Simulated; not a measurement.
# Charge state +1 of Bi_Al in AlN (P6_3mc), part 2 of 3

Wanted: the geometry of Bi_Al at charge +1 in AlN (P6_3mc), and the states that it brings. We take a cell of 72 host atoms with 1 Al taken out and 1 Bi put in.

Plane-wave PAW DFT, r2SCAN; relaxation and single points of a defect supercell at fixed charge in a uniform background.

So far: Starting point; Geometry, r2SCAN.

### Step 2. Geometry, r2SCAN (continued)

Level of this step: plane-wave PAW DFT, r2SCAN; relaxation of all atoms of a defect supercell at fixed charge in a uniform background.

Relaxation path:

```
step  energy less that of the first step (eV)  largest force component (eV/Å)
   1                                   0.0000                          8.5786
   2                                  -5.2602                          2.0753
   3                                  -6.3657                          0.2052
   4                                  -6.3786                          0.1162
   5                                  -6.3813                          0.0584
   6                                  -6.3822                          0.0272
   7                                  -6.3830                          0.0043
```

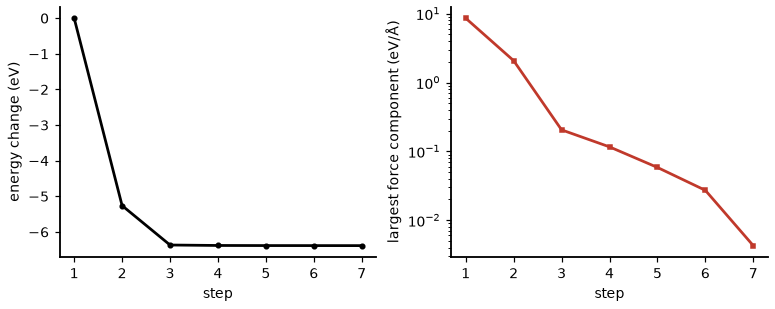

Energy and largest force along the relaxation.

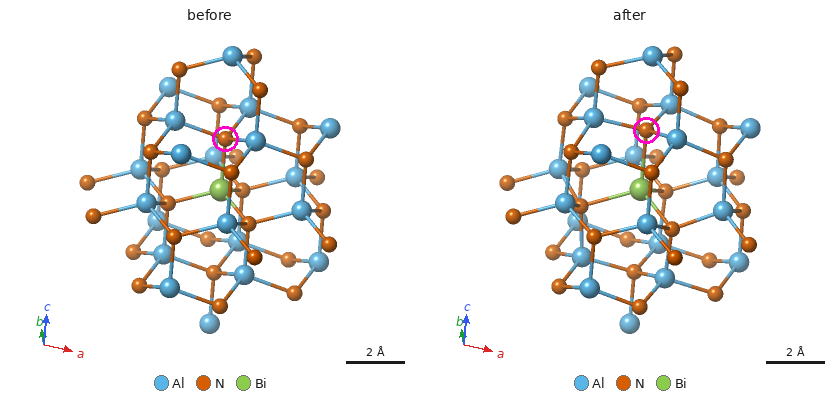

Before and after: the atoms that start within 5 Å of the centre. N40, which moves most, is ringed if it is among them.

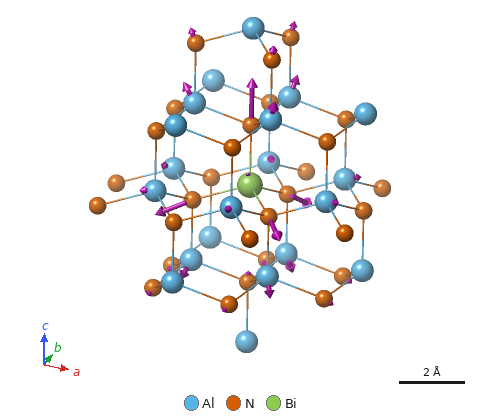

Displacements in the relaxation from the typed sites near the centre, exaggerated, the mean shift taken out; the longest in the cell stands for 0.33 Å.

The atoms that moved most (Å, from the sites as typed, ahead of the random displacement, the mean shift of all atoms taken out):

```
atom      dx      dy      dz  length
 N40   0.002  -0.002   0.329   0.329
 N43   0.003   0.248  -0.116   0.274
 N11  -0.212  -0.126  -0.115   0.272
 N35   0.193  -0.111  -0.110   0.248
Al45   0.001   0.057   0.103   0.117
Al13  -0.049  -0.030   0.103   0.117
Al37   0.049  -0.028   0.102   0.116
Al41   0.002   0.050  -0.101   0.113
```

The largest force component ends at 0.0043 eV/Å, within the tolerance of 0.02 eV/Å. The energy fell by 6.38 eV, counted from the randomly displaced start.

Neighbours of Bi34 at the end:

```
atom  distance (Å)
 N35         2.151
 N11         2.159
 N43         2.159
 N40         2.212
 N36         3.061
Al42         3.158
Al10         3.158
Al45         3.167
Al66         3.168
Al13         3.168
 Al2         3.169
Al58         3.173
Al26         3.173
Al37         3.177
 Al9         3.189
Al41         3.190
```

### Step 3. Levels and charges at this geometry

The relaxed structure is kept and the sampling changed to a 2×2×2 shifted mesh. This run also reports how far each state near the gap is spread, and the spin density at the nuclei.

The sampling is now a 2×2×2 shifted mesh.

qp1_M1.point/input.yaml

```yaml
crystal:
  checkpoint: "../qp1_M1.relax.run"
  host: checkpoint
total_charge: 1
basis:
  ecutwfc: 500
  xc_grid: 2
hamiltonian:
  xc: r2scan
kpoints:
  mp_grid: { grid: [2, 2, 2], shift: [0.5, 0.5, 0.5] }
magnetization:
  spin_polarized: true
  initial_magnetization: 1
  spin_locking: { lock_magnetization: hard }
scf:
  occupations: { method: fermi_dirac, width: 0.01 }
  max_iter: 100
output:
  forces: true
  eigenvalues: true
  charged_corrections:
    epsilon: [4.48, 4.48, 4.71]
    static_epsilon: [8.13, 8.13, 9.66]
    defect_position: [0.444444, 0.555556, 0.499602]
  eigenstates: { localisation: true }
  populations: true
  efg: {}
  band_densities: [{ bands: [v1, v1] }, { bands: [c1, c1] }]
  write_density: true
  write_potential: true
  volumetric_format: npy
  elf: true
checkpoint:
  read: "../qp1_M1.relax.run"
  write: "../qp1_M1.point.run"
  compress: false
  write_wavefunctions: false
  write_every: 100000
```

Command:

```
$ dft run input.yaml --threads 4 --pin off --max-ram 7536MiB --backend cpu --events-out ev --progress --plain --runs-dir out
```

Numbers of over 12 decimals in the logs are rounded to 6 here.

Log:

```text
[...]
crystal.checkpoint: the structure is that of <dir>, a `relax` run, at its step 7: its result, under r2scan at a charge of 1 e; 72 atoms read, 0 with a starting moment; crystal.structure_sha256 for this input is
Bi: output.efg is read without spin–orbit coupling, which moves field gradients at and beside such atoms by some per cent and up to a factor of two; PAW files take it under magnetization.noncollinear and magnetization.spin_orbit
[...]
Crystal: 72 atoms, lattice volume = 749.039 Å³
Basis set: ecut = 500 eV, 18913 PW (Γ), exchange–correlation on 144×144×150 points (8 copies of the dense FFT grid, shifted against one another)
Bands: 222, of which v1, the nominal top of the filled ones, is band 150 counted from 1 (149 counted from 0)
Symmetry: 1 space group operations
[...]
k-points: 4 of 8 (time reversal used)
[...]
Stability of the state it starts from, as read at its close in the collinear treatment: not read, because the mixer in use, unlike msr1, does not test its closes by its own steps (another_mixer); its run was given moments
Starting moments: Σ|m| = 1 μB on 72 of 72 sites; this step starts from the density that it was given
[...]
SCF iter   9: F=-45297.862641 eV  HF=-45297.862641 eV  |F-HF|=9.09e-10  |Δ(HF+E_count)|=   5.16e-8  Δρ=8.34e-7 (↑8.34e-7 ↓8.18e-7)  dr2=1.56e-8  dr2_τ=1.44e-10  dr2_m=2.33e-10  M=1.000 μB ∫|m|=1.244 μB  ethr=3.34e-11  ⟨swp⟩=13.9  Hψ=11635  notcnv=0
SCF 1 converged in 9 iterations: F = -45297.862641 eV  dr2 = 1.56e-8
[...]
this state was not tested for a lower state beside it, because the mixer in use, unlike msr1, does not test its closes by its own steps (another_mixer; see scf.mixing.algorithm and scf.lower_state_search)
SCF converged after 9 iterations
Magnetization: 1.0000 μB (150.0000 up, 149.0000 down)
Absolute magnetization: 1.2417 μB (∫|ρ↑−ρ↓|, with the PAW one-centre terms)
[...]
Per-site moments (μB) at R_I (Å): [(7.68848429432292e-5, 0.774452), (-0.000236445, 0.763449), (-0.00112448, 0.775914), [... 69 left out ...]
Free energy (F): -45297.862641 eV
[...]
Internal energy: -45297.862641 eV  (E = F + TS)
E sigma→0 (E₀):  -45297.862641 eV
Fermi energy:    9.563410 (↑ 10.669832, ↓ 8.519862) eV
[...]
--- Forces (eV/Å), atoms counted from 1 ---
  atom   1  Al     0.01962028    -0.02031643    -0.02151664
  atom   2  Al    -0.08502492     0.00344475    -0.04785694
  [... 8 atoms left out ...]
  atom  11  N      0.06758444     0.06226084     0.01075519
  [... 14 atoms left out ...]
  atom  26  Al    -0.01974843     0.00388721    -0.02259470
  [... 7 atoms left out ...]
  atom  34  Bi    -0.01643163     0.01355898    -0.02800914
  atom  35  N      0.04053104    -0.02293621     0.04336234
  atom  36  N     -0.04534239     0.02305345     0.02278921
  [... 3 atoms left out ...]
  atom  40  N     -0.02303691     0.01910733     0.02830189
  [... 1 atom left out ...]
  atom  42  Al    -0.01667107     0.00725908    -0.02938852
  atom  43  N     -0.01771600    -0.09206832     0.02140496
  [... 14 atoms left out ...]
  atom  58  Al    -0.01578397     0.01501903    -0.02196650
  [... 7 atoms left out ...]
  atom  66  Al    -0.04741303     0.06849620    -0.04926566
  [... 6 atoms left out ...]
  max |Σ_I F_I| component: 4.60e-2 eV/Å
--- PAW observables at the nuclei: V_zz in 10²¹ V/m², potentials from the cell's mean, atoms counted from 1 ---
  [... 20 lines on atoms farther from the defect left out ...]
  atom  11  N  V_zz =    +3.994422   η = 0.0100   by run symmetry: allowed
            electrostatic potential = -516.812018 V   contact ρ = 1410.984092 e/Å³   contact ρ_s (e/Å³): all electrons +0.743613, valence +0.965840
  [... 28 lines on atoms farther from the defect left out ...]
  atom  26  Al V_zz =    -1.063227   η = 0.2368   by run symmetry: allowed
[...]
atom  34  Bi V_zz =   +10.354050   η = 0.0430   by run symmetry: allowed
[...]
atom  35  N  V_zz =    +3.997350   η = 0.0155   by run symmetry: allowed
[...]
atom  36  N  V_zz =    +0.241085   η = 0.1970   by run symmetry: allowed
[...]
atom  40  N  V_zz =    +3.398879   η = 0.0113   by run symmetry: allowed
[...]
atom  42  Al V_zz =    -1.045840   η = 0.2209   by run symmetry: allowed
[...]
atom  43  N  V_zz =    +3.995032   η = 0.0103   by run symmetry: allowed
[...]
atom  58  Al V_zz =    -1.064937   η = 0.2375   by run symmetry: allowed
[...]
atom  66  Al V_zz =    -1.066685   η = 0.2564   by run symmetry: allowed
[...]
F Makov-Payne    = n/a  (the rows are of the electrons' constant alone; dft place-levels tells what screens the charge)
[...]
--- Band table (eV; the first three rows and the last of 8) ---
[...]
[... further k-points left out ...]
--- Löwdin populations: 72 sites ---
  site symbol       q [e]    m [muB]
     0     Al      1.8346     0.0003
     1     Al      1.8547    -0.0023
  [... 8 atoms left out ...]
    10      N      5.9895     0.2061
  [... 14 atoms left out ...]
    25     Al      1.8539    -0.0023
  [... 7 atoms left out ...]
    33     Bi     13.5075     0.1052
    34      N      5.9910     0.1901
    35      N      6.0722    -0.0043
  [... 3 atoms left out ...]
    39      N      5.9969     0.2357
  [... 1 atom left out ...]
    41     Al      1.8550    -0.0027
    42      N      5.9894     0.2073
  [... 14 atoms left out ...]
    57     Al      1.8540    -0.0023
  [... 7 atoms left out ...]
    65     Al      1.8548    -0.0023
  [... 6 atoms left out ...]
  spilling = 0.008517 (of n_electrons = 299.000000)
--- Band densities, each state counted as filled ---
  window                                       electrons  max residual (eV)  cut levels
  bands: [v1, v1]                    1.000000 + 1.000000             1.7e-4           0
  bands: [c1, c1]                    1.000000 + 1.000000             1.6e-4           0
```

Run time: 3.6 min. Hardware: 4 threads of Arm Neoverse V1, shared host; peak memory 4.7 GiB.

In the SCF lines HF is the Harris–Foulkes energy and dr2 the Hartree energy of the density residual, in eV; the loop may stop once dr2 is under the threshold and the program's other checks hold. Hψ counts applications of the Hamiltonian.

Under r2SCAN at a 2×2×2 shifted mesh the largest force component on this structure is 0.09 eV/Å.

From eigenstates.tsv, first k-point; energies on the run's zero. The participation number counts the atoms that a state is spread over, of 72; bands count from 0.

```
spin  band  energy (eV)  occupation  participation  largest share on  share
down   143        6.738        1.00           41.7                N7   0.05
down   144        6.763        1.00           40.6               N68   0.05
down   145        6.932        1.00           43.8               N31   0.04
down   146        6.960        1.00           38.5               N60   0.05
down   147        6.966        1.00           39.5                N4   0.05
down   148        7.088        1.00           45.2               N15   0.03
down   149       10.059        0.00            7.4              Bi34   0.19
down   150       12.437        0.00           12.7              Bi34   0.22
down   151       12.569        0.00           11.2              Bi34   0.24
down   152       13.037        0.00           17.0              Bi34   0.19
down   153       13.357        0.00           65.1              Al18   0.03
  up   144        6.739        1.00           39.4               N68   0.05
  up   145        6.908        1.00           41.7               N63   0.04
  up   146        6.924        1.00           39.9                N4   0.05
  up   147        6.952        1.00           37.9               N63   0.05
  up   148        7.064        1.00           43.4               N24   0.04
  up   149        9.204        1.00            7.2              Bi34   0.19
  up   150       12.188        0.00           10.6              Bi34   0.25
  up   151       12.313        0.00            9.3              Bi34   0.28
  up   152       12.839        0.00           11.0              Bi34   0.25
  up   153       13.345        0.00           64.8              Al18   0.03
  up   154       13.419        0.00           59.7              Bi34   0.04
```

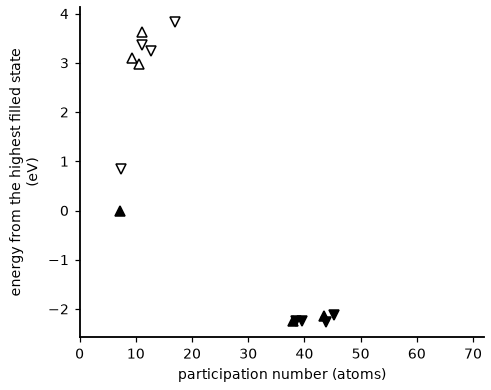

States next to the filling edge at the first k-point: energy against spread. Filled marks are occupied, open marks empty; triangles up and down are the spins.

Under r2SCAN at the first k-point of a 2×2×2 shifted mesh, the highest filled state is spin up, spread over 7 of 72 atoms, and the lowest empty one, 0.85 eV above it, is spin down, spread over 7 of 72 atoms.

Valence electrons by atom (Löwdin), nearest atoms first, with the excess over far atoms of the same element, which can also hold differences between inequivalent host sites (the log counts sites from 0):

```
atom  distance from the centre (Å)  electrons  excess
Bi34                          0.02     13.507       -
 N35                          2.13      5.991  -0.089
 N43                          2.16      5.989  -0.091
 N11                          2.16      5.989  -0.091
 N40                          2.23      5.997  -0.083
 N36                          3.04      6.072  -0.008
Al58                          3.16      1.854   0.018
Al26                          3.16      1.854   0.018
```

The largest moments in the atoms' spheres: N40 0.19, N43 0.16, N11 0.16, N35 0.15, Bi34 0.08, N27 0.01 μB.

Contact couplings A = (2/3) μ0 ge μB gN μN ρs / (2S h), for each element's most abundant magnetic isotope:

```
atom  isotope  distance from the centre (Å)  contact spin density (e/Å³)  A (MHz)
Bi34    209Bi                          0.02                          170  18452.0
 N40      14N                          2.23                        0.871     41.7
 N43      14N                          2.16                        0.746     35.7
 N11      14N                          2.16                        0.744     35.6
 N35      14N                          2.13                        0.718     34.4
Al37     27Al                          3.18                      -0.0518     -8.9
Al13     27Al                          3.19                      -0.0514     -8.9
Al45     27Al                          3.19                      -0.0514     -8.9
Al42     27Al                          3.17                      -0.0368     -6.4
Al10     27Al                          3.17                      -0.0366     -6.3
```

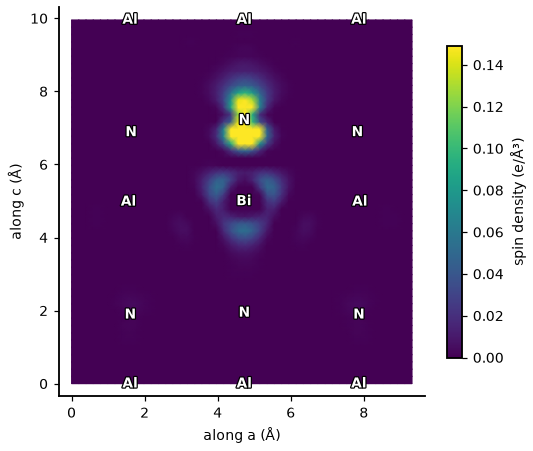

Spin density in the ac plane at fractional y = 0.556, through the centre, with atoms of Al and N and Bi within 0.45 Å of it.

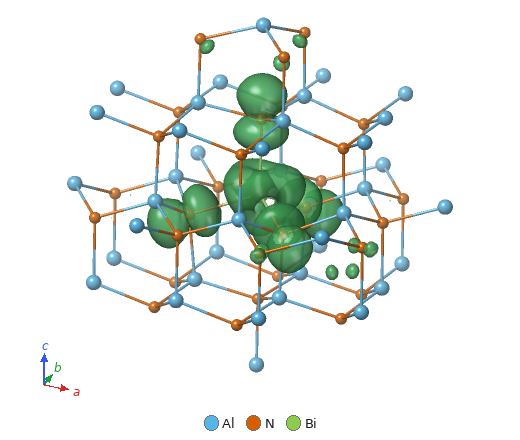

Surface of spin density = 0.016 e/Å³, which holds about 70 % of the integral of its size. Atoms within 5.5 Å of the centre are drawn.

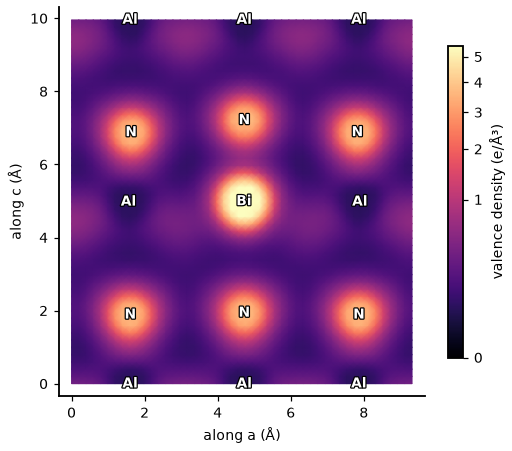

Valence density in the ac plane at fractional y = 0.556, through the centre, with atoms of Al and N and Bi within 0.45 Å of it. It is the smooth field of the valence electrons, not physical close to the nuclei. The colour scale is stretched toward low values.

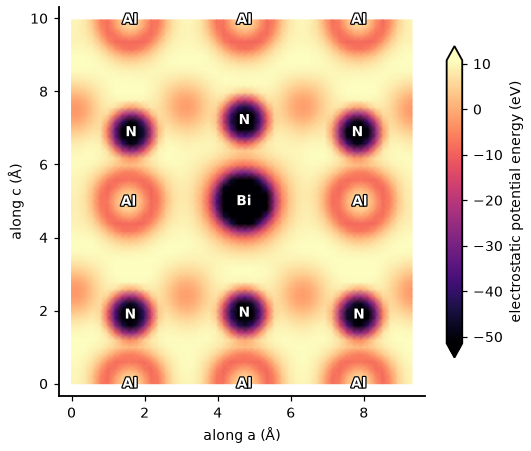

Electrostatic potential energy in the ac plane at fractional y = 0.556, through the centre, with atoms of Al and N and Bi within 0.45 Å of it. With pseudopotentials it is smooth inside the atoms' cores, unlike the true potential.

[end of part 2 of 3]

[Logs are printed without paths, hosts, clocks, repeated set-up lines and the standing remarks that a program may print on its own settings, such as how far it seeks lower states.]

[Hosts, paths, dates, database ids (printed as entryN), source tags and the programs' standing remarks are cut or masked in the printed files.]

[A defect's name tells the site on which it was built; relaxed atoms can leave that site.]

[For some hosts the program warned that the k-mesh of the response run may be too coarse for force constants and the static dielectric constant; such warnings are not shown here.]
